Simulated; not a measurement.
**Run report: ZnSe, single-point calculation**

- system: ZnSe (6 atoms in the cell)
- method: DFT PBE, scalar-relativistic, plane waves, PAW, no spin polarisation

The structure derives from an entry of the Crystallography Open Database. It belongs to a series of runs on one base structure; here: the crystal above the cut slid by 0/6 a1 + 1/6 a2. Figures and captions count atoms from 1; the log counts them from 0 in places.

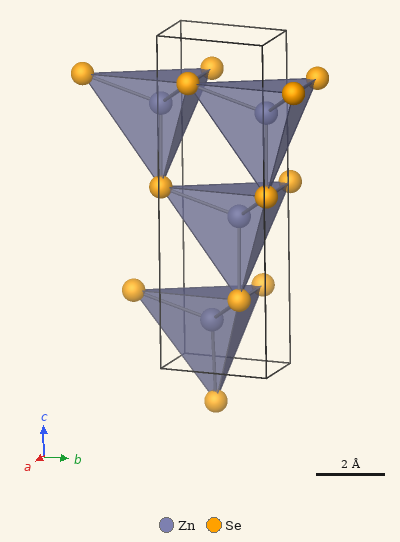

The structure (polyhedral view of the cell of the calculation, set on other vectors, seen slightly off an axis; polyhedra are completed across the faces of the cell). An atom can appear more than once, as a periodic image.

### Input file
```yaml
crystal:
  lattice:
    - [2.8659201399, -2.8659201399, 0.0]
    - [2.8659201399, 0.0, -2.8659201399]
    - [6.2094936366, 5.7318402799, 5.2541869232]
  atoms:
    - { symbol: Zn, position: [1.0, -0.13195, 0.7917] }
    - { symbol: Zn, position: [0.3333333333, 0.2569388889, 0.4583666667] }
    - { symbol: Zn, position: [0.6666666667, 0.6458277778, 0.1250333333] }
    - { symbol: Se, position: [0.6666666667, 0.5208277778, 0.8750333333] }
    - { symbol: Se, position: [1.0, -0.0902833333, 0.5417] }
    - { symbol: Se, position: [0.3333333333, 0.2986055556, 0.2083666667] }
basis:
  ecutwfc: 420
kpoints:
  mp_grid: { grid: [8, 8, 3] }
hamiltonian:
  xc: pbe
scf:
  occupations: { method: gaussian, width: 0.05 }
output:
  forces: true
  stress: true
  eigenvalues: true
  write_density: true
  write_potential: true
  elf: true
  volumetric_format: npy
```

Machine: 2 threads of Intel Xeon (Granite Rapids), 192 GiB of memory available, shared host.

Launch command:
```bash
dft run input.yaml --threads 2 --pin off --max-ram 5120MiB --backend cpu --events-out ev --progress --plain --runs-dir out
```

### Log
```
Engine: dft, x86_64-unknown-linux-gnu
Pseudopotentials: kind: paw
Pseudopotential: Zn, paw, valence charge 12, recommended cutoff 420 eV (normal), Zn.paw
Pseudopotential: Se, paw, valence charge 16, recommended cutoff 420 eV (normal), Se.paw
Functional definition: PBE
  parameter kappa = 0.804
  parameter beta = 0.06672455060314922
  exchange = pbe_x(kappa = kappa, mu = beta*pi^2/3)
  correlation = pbe_c(beta = beta)
Crystal: 6 atoms, lattice volume = 141.235 Å³
Basis set: ecut = 420 eV, 2771 PW (Γ), exchange–correlation on 60×60×144 points (8 copies of the dense FFT grid, shifted against one another)
Bands: 51, of which v1, the nominal top of the filled ones, is band 42 counted from 1 (41 counted from 0)
Symmetry: 1 space group operations
Space group: P1 (ITA 1), of the structure as read, at distance tolerance 5.2e-5 Å
k-points: 98 of 192 (time reversal used)
Non-local potential: Zn, projectors of the file, l = 0: 2, l = 1: 2, l = 2: 3, l = 3: 1
Non-local potential: Se, projectors of the file, l = 0: 2, l = 1: 2, l = 2: 3, l = 3: 1
PAW form: soft (Blöchl's): semilocal exchange-correlation on the pseudo side does not see the compensation charge
PAW one-centre angular grid: Zn, 590 points (default); XC on 64 Gauss nodes
PAW one-centre angular grid: Se, 590 points (default); XC on 64 Gauss nodes
Initial density: superposition of atomic densities (neutral atoms: chi_scale 0, normalization atom), corrected by the library's trained network
Initial wavefunctions: pseudopotential atomic-orbital guess
Functional: x = pbe(κ = 0.804, μ = 0.2195149727645171), c = pbe(β = 0.06672455060314922)
SCF iter   1: F=—  HF=-26368.484140 eV  |F-HF|=—  |Δ(HF+E_count)|=         —  Δρ=8.00e-4  dr2=1.47e-3  ethr=1.77e-3  ⟨swp⟩=6.7  Hψ=20040  notcnv=0  defer=23
preconditioner: auto → Resta (q_TF=auto, 2.502 Å⁻¹)  ε∞=5.4  [insulator: Δε(μ)=0.933 eV  Ē_g=10.953 eV  σ=0.050 eV  W_gap=1.00  n_scr=36 (ndim 8)  ℏωp=23.0 eV  f_vac=0.124  D(μ)=0.00/eV (n_scr^D=0)  ε∞_Penn≈5.4]
SCF iter   2: F=—  HF=-26368.483945 eV  |F-HF|=—  |Δ(HF+E_count)|=   1.95e-4  Δρ=5.22e-4  dr2=6.38e-4  ethr=1.75e-6  ⟨swp⟩=2.0  Hψ=9326  notcnv=0  defer=87
SCF iter   3: F=—  HF=-26368.484067 eV  |F-HF|=—  |Δ(HF+E_count)|=   1.22e-4  Δρ=4.10e-4  dr2=1.31e-4  ethr=7.60e-7  ⟨swp⟩=2.0  Hψ=8245  notcnv=0  defer=87
SCF iter   4: F=—  HF=-26368.483943 eV  |F-HF|=—  |Δ(HF+E_count)|=   1.24e-4  Δρ=1.25e-4  dr2=2.42e-5  ethr=1.56e-7  ⟨swp⟩=2.0  Hψ=8245  notcnv=0  defer=87
SCF iter   5: F=—  HF=-26368.483957 eV  |F-HF|=—  |Δ(HF+E_count)|=   1.44e-5  Δρ=7.76e-5  dr2=9.92e-6  ethr=2.88e-8  ⟨swp⟩=2.0  Hψ=8735  notcnv=0  defer=87
SCF iter   6: F=—  HF=-26368.483956 eV  |F-HF|=—  |Δ(HF+E_count)|=   1.15e-6  Δρ=2.42e-5  dr2=1.69e-6  ethr=1.18e-8  ⟨swp⟩=2.0  Hψ=8245  notcnv=0  defer=87
SCF iter   7: F=—  HF=-26368.483958 eV  |F-HF|=—  |Δ(HF+E_count)|=   2.32e-6  Δρ=7.31e-6  dr2=1.03e-7  ethr=2.01e-9  ⟨swp⟩=2.0  Hψ=7485  notcnv=0  defer=87
SCF iter   8: F=-26368.483958 eV  HF=-26368.483958 eV  |F-HF|=2.45e-8  |Δ(HF+E_count)|=   2.21e-7  Δρ=3.22e-6  dr2=1.67e-8  ethr=1.19e-10  ⟨swp⟩=12.4  Hψ=37551  notcnv=0
SCF 1 converged in 8 iterations: F = -26368.483958 eV  dr2 = 1.67e-8
  greatest PAW one-centre occupation: 1.000 electrons in one spin orbital (limit 2), on the Se atom at site 5 (counted from 0), in its partial waves of l = 2
SCF converged after 8 iterations
Free energy (F): -26368.483958 eV
Harris-Foulkes:  -26368.483958 eV  (|F-HF|=2.45e-8)
Internal energy: -26368.483958 eV  (E = F + TS)
E sigma→0 (E₀):  -26368.483958 eV
Fermi energy:    6.942527 eV
--- Per-component energies (eV) ---
  E_band       = -1174.107196
  E_kinetic    = 747.682570
  E_local      = -13298.905699  (includes V_loc(G=0)·N_el)
  E_nonlocal   = 56.324248
  E_hartree    = 6153.304483
  E_xc         = -722.844229
  E_vxc        = -448.639438  (∫ρ·V_xc dr)
  E_paw        = -11219.580603  (= ΣΔE_a)
  E_vpaw       = -537.180293  (= ΣTr[D̂ρ^β])
  E_aug_tail   = -0.002799  (compensation charges beyond the density's cutoff)
  E_ewald      = -8084.461930
  E_smearing   = -0.000000  (= −TS)
  E_closure    = -0.000000  (closes the sum)
  Σ components = -26368.483958   (vs F -26368.483958, Δ=0.00e0)
--- Forces (eV/Å), atoms counted from 1 ---
  atom   1  Zn    -0.06309485    -0.03819433     0.08006898
  atom   2  Zn    -0.00274664     0.03410054     0.05022375
  atom   3  Zn    -0.22826535    -0.10480946     0.04827615
  atom   4  Se     0.42815586     0.12130936    -0.18816979
  atom   5  Se    -0.00335747    -0.02396224    -0.05461181
  atom   6  Se    -0.13069134     0.01155735     0.06421082
  max |Σ_I F_I| component: 1.91e-6 eV/Å
--- Stress (GPa, compression-positive) ---
       -1.347009      -0.799625       0.009840
       -0.799625       0.118387       0.759287
        0.009840       0.759287       0.641484
  P = ⅓ Tr σ = -0.1957 GPa (-1.957 kbar)
--- Band table (eV; the first three rows and the last of 98) ---
  k-point 0: bands = ["-40.5328", "-40.5301", "-40.5224", "-40.5161", "-40.5156", "-40.4417", "-40.4402", "-40.4391", "-40.4363", "-40.4354", "-40.3956", "-40.3920", "-40.3792", "-40.3659", "-40.3627", "-6.7181", "-6.2228", "-6.1246", "-0.1293", "-0.1280", "-0.1067", "-0.0513", "-0.0467", "-0.0018", "0.0017", "0.0633", "0.0956", "0.1847", "0.2061", "0.2451", "0.2485", "0.2818", "0.2945", "2.3708", "2.4887", "5.6269", "5.6561", "5.7238", "5.8003", "6.1839", "6.3069", "6.4716", "7.4134", "8.8957", "8.9638", "11.9548", "12.1297", "12.3162", "12.5004", "12.7229", "12.8788"]
  k-point 1: bands = ["-40.5328", "-40.5301", "-40.5224", "-40.5161", "-40.5156", "-40.4417", "-40.4402", "-40.4391", "-40.4363", "-40.4354", "-40.3956", "-40.3920", "-40.3792", "-40.3659", "-40.3627", "-6.6481", "-6.4267", "-5.9865", "-0.1273", "-0.1253", "-0.1050", "-0.0570", "-0.0530", "-0.0388", "0.0008", "0.0254", "0.1663", "0.1871", "0.2456", "0.2483", "0.2814", "0.2937", "0.3217", "1.5316", "3.7354", "5.2034", "5.5382", "5.5946", "5.9186", "5.9603", "6.1932", "6.2333", "8.2871", "8.8309", "8.9219", "11.9450", "12.1624", "12.2872", "12.4736", "12.6209", "12.7040"]
  k-point 2: bands = ["-40.5328", "-40.5301", "-40.5224", "-40.5161", "-40.5156", "-40.4417", "-40.4402", "-40.4391", "-40.4363", "-40.4354", "-40.3956", "-40.3920", "-40.3791", "-40.3659", "-40.3627", "-6.6348", "-6.1661", "-6.0622", "-0.1242", "-0.1124", "-0.0950", "-0.0432", "-0.0331", "0.0135", "0.0180", "0.0656", "0.0970", "0.1876", "0.2115", "0.2475", "0.2498", "0.2848", "0.2974", "2.3984", "2.5358", "4.8080", "5.0850", "5.2205", "5.3457", "5.6936", "6.0987", "6.3293", "8.4374", "9.6082", "9.7093", "11.6216", "11.9572", "12.3610", "12.5765", "12.6318", "12.9381"]
  k-point 97: bands = ["-40.5327", "-40.5301", "-40.5223", "-40.5160", "-40.5156", "-40.4416", "-40.4402", "-40.4390", "-40.4364", "-40.4353", "-40.3954", "-40.3920", "-40.3790", "-40.3659", "-40.3626", "-5.9740", "-5.8537", "-5.7213", "-0.0732", "-0.0337", "-0.0168", "0.0087", "0.0652", "0.1188", "0.1283", "0.1618", "0.2004", "0.2495", "0.2696", "0.3079", "0.3404", "0.3915", "0.4117", "1.4386", "1.6473", "2.0090", "3.8520", "4.3540", "4.4407", "4.7339", "5.1774", "5.4733", "8.7084", "9.5968", "9.9364", "10.5831", "11.8133", "12.3069", "12.9025", "13.8682", "14.7581"]
```

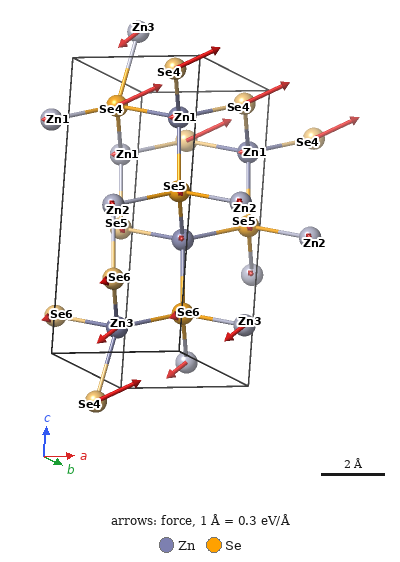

Forces on the atoms as red arrows (ball-and-stick view of the cell of the calculation, set on other vectors, seen at an oblique angle; neighbours outside the cell are drawn fainter; atoms are numbered from 1 in the order of the input). The largest act on Se4 (0.48 eV/Å); Zn3 (0.26 eV/Å); Se6 (0.15 eV/Å). The geometry is not a stationary point of this energy.

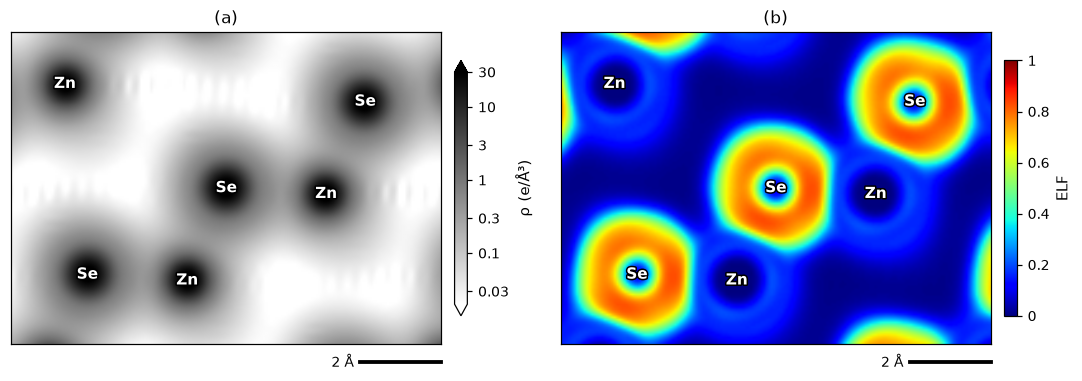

(a) valence pseudo-density; (b) electron localisation function on the (11̄0) plane of the conventional cell. The section cuts through Zn and Se sites. Zn–Se (2.48 Å): ρ is about 0.44 e/Å³ halfway; the ELF is about 0.60 at the midpoint. The density dies away to nearly zero in the voids. The fields are those of the smooth PAW valence density.

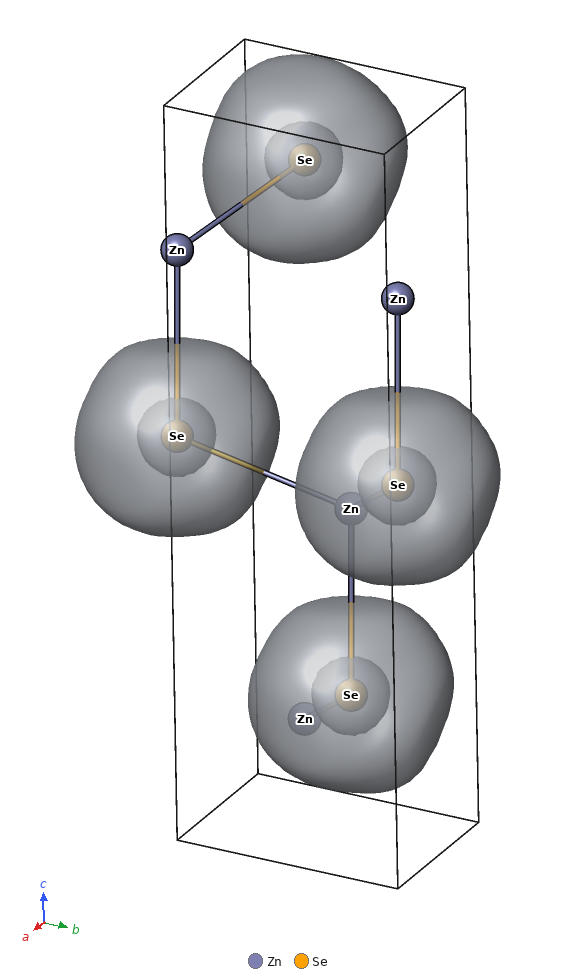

Isosurface of the electron localisation function at 0.6 (grey), seen slightly off an axis. Only the valence region is drawn (cores and ρ < 0.01 e/Å³ removed). Sticks mark near contacts. The outline is the cell set on symmetry axes. Profiles from the grid: Zn–Se (2.48 Å): the ELF is about 0.60 at the midpoint. Zn–Se (2.57 Å): the ELF is about 0.60 at the midpoint.

### Summary

| quantity | value |
| --- | --- |
| outcome | converged |
| space group (tolerance 0.01 Å) | P1 (1) |
| electrons treated | 84 |
| free energy | −26368.4840 eV |
| Fermi energy | 6.943 eV |
| gap on the k-point mesh | 0.94 eV |
| pressure | −0.20 GPa |
| largest force (length of the vector) | 0.483 eV/Å |
| wall time | 20 s (CPU time 40 s) |
| peak memory | 0.74 GiB |
